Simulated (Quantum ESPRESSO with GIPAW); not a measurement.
# Parts of the ¹³C shielding in Al₄C₃

Al₄C₃ in the trigonal space group R3̄m. Shieldings were computed by the GIPAW method with PBEsol in Quantum ESPRESSO, after the atoms had been relaxed in the given cell. The method adds up four parts: the currents of the core electrons, of the valence electrons as smooth waves, and two corrections for what these waves miss close to the nucleus, one diamagnetic and one paramagnetic.

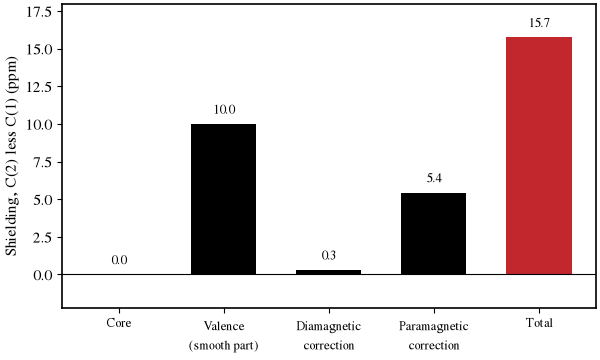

| site | neighbours | core | valence | diamagnetic corr. | paramagnetic corr. | shielding (ppm) |
| --- | --- | --- | --- | --- | --- | --- |
| C(1) | six Al at 2.16 Å | 200.0 | −23.4 | 4.3 | −78.3 | 102.6 |
| C(2) | five Al at 1.92 to 2.17 Å | 200.0 | −13.4 | 4.6 | −72.9 | 118.3 |

C(2) is shielded by 15.7 ppm more than C(1). Most of this, 10.0 ppm, comes from the smooth valence part. The core, though it shields strongly, is taken from the free atom and drops out of the difference.

Wall times in the study that this comes from, which may hold more runs than are used here (PBEsol, Al4C3, 7 atoms, k-mesh 10×10×10, cutoff 55 Ry), all on 4 MPI ranks of Arm Neoverse V2, shared host:

| program | run | wall time |
| --- | --- | --- |
| Quantum ESPRESSO's pw.x | SCF | 6.2 min |
| Quantum ESPRESSO's gipaw.x | NMR shieldings | 48 min |

Each time is that of one step. Some steps read the files of earlier runs, which need not all be listed here.

[This study's Quantum ESPRESSO runs used a patched development version (8.0dev).]
